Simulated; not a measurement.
# BeSe: from ε₂ to the dielectric constant ε∞

BeSe (space group F4̄3m, No. 216); a = 5.070 Å. The program computed the response with PBE, for independent particles, on a mesh of 8 × 8 × 8 k-points, with Gaussian lines of 0.17 eV full width.

All transitions between bands add to the electrons' share of the dielectric constant, ε∞, each weighted by the inverse of its energy.

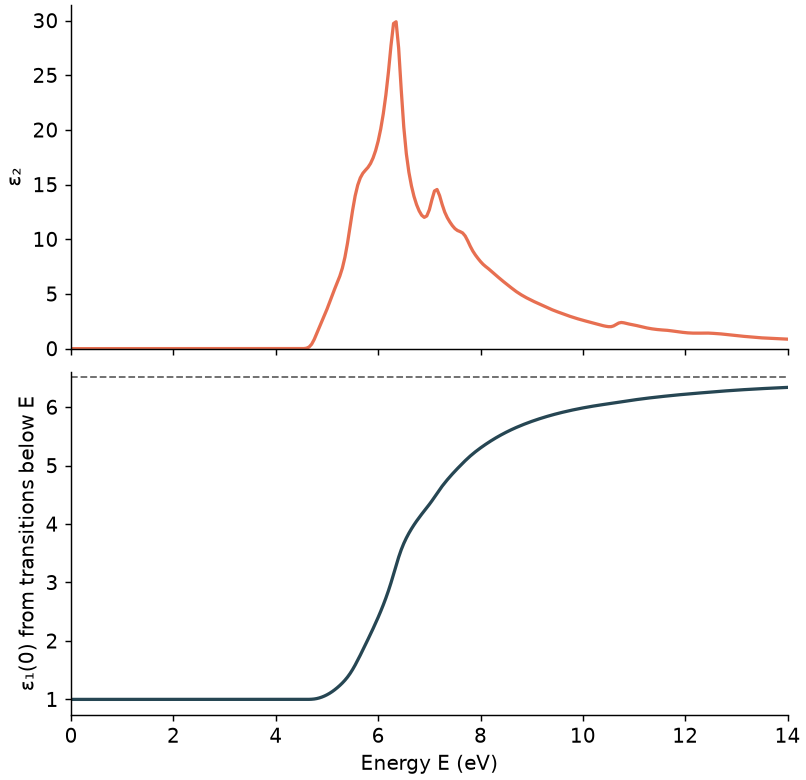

The lower curve adds up the transitions by ε₁(0) = 1 + (2/π) ∫ ε₂(E)/E dE, from zero to the energy on the axis. The dashed line marks where the run's own curve of ε₁ starts, 6.52. Half of what exceeds 1 is reached at 6.6 eV; transitions above 10 eV add 0.54. The integral ends at 6.34, so a small part comes from transitions beyond the plot. Weighted with E instead of 1/E, the same integral counts electrons: up to 14 eV it comes to 6.6 electrons for each BeSe.

Local fields, left out here, as a rule lower ε∞. Excitons are missing, so measured absorption is stronger near its onset. Since PBE tends to underestimate gaps, a measured ε∞ is probably lower.

Run time: 11 s on 4 threads of AMD EPYC (Zen 3), shared host (SCF and optical response, PBE, BeSe, 2 atoms, k-mesh 8×8×8, cutoff 420 eV, dense mesh 8×8×8).
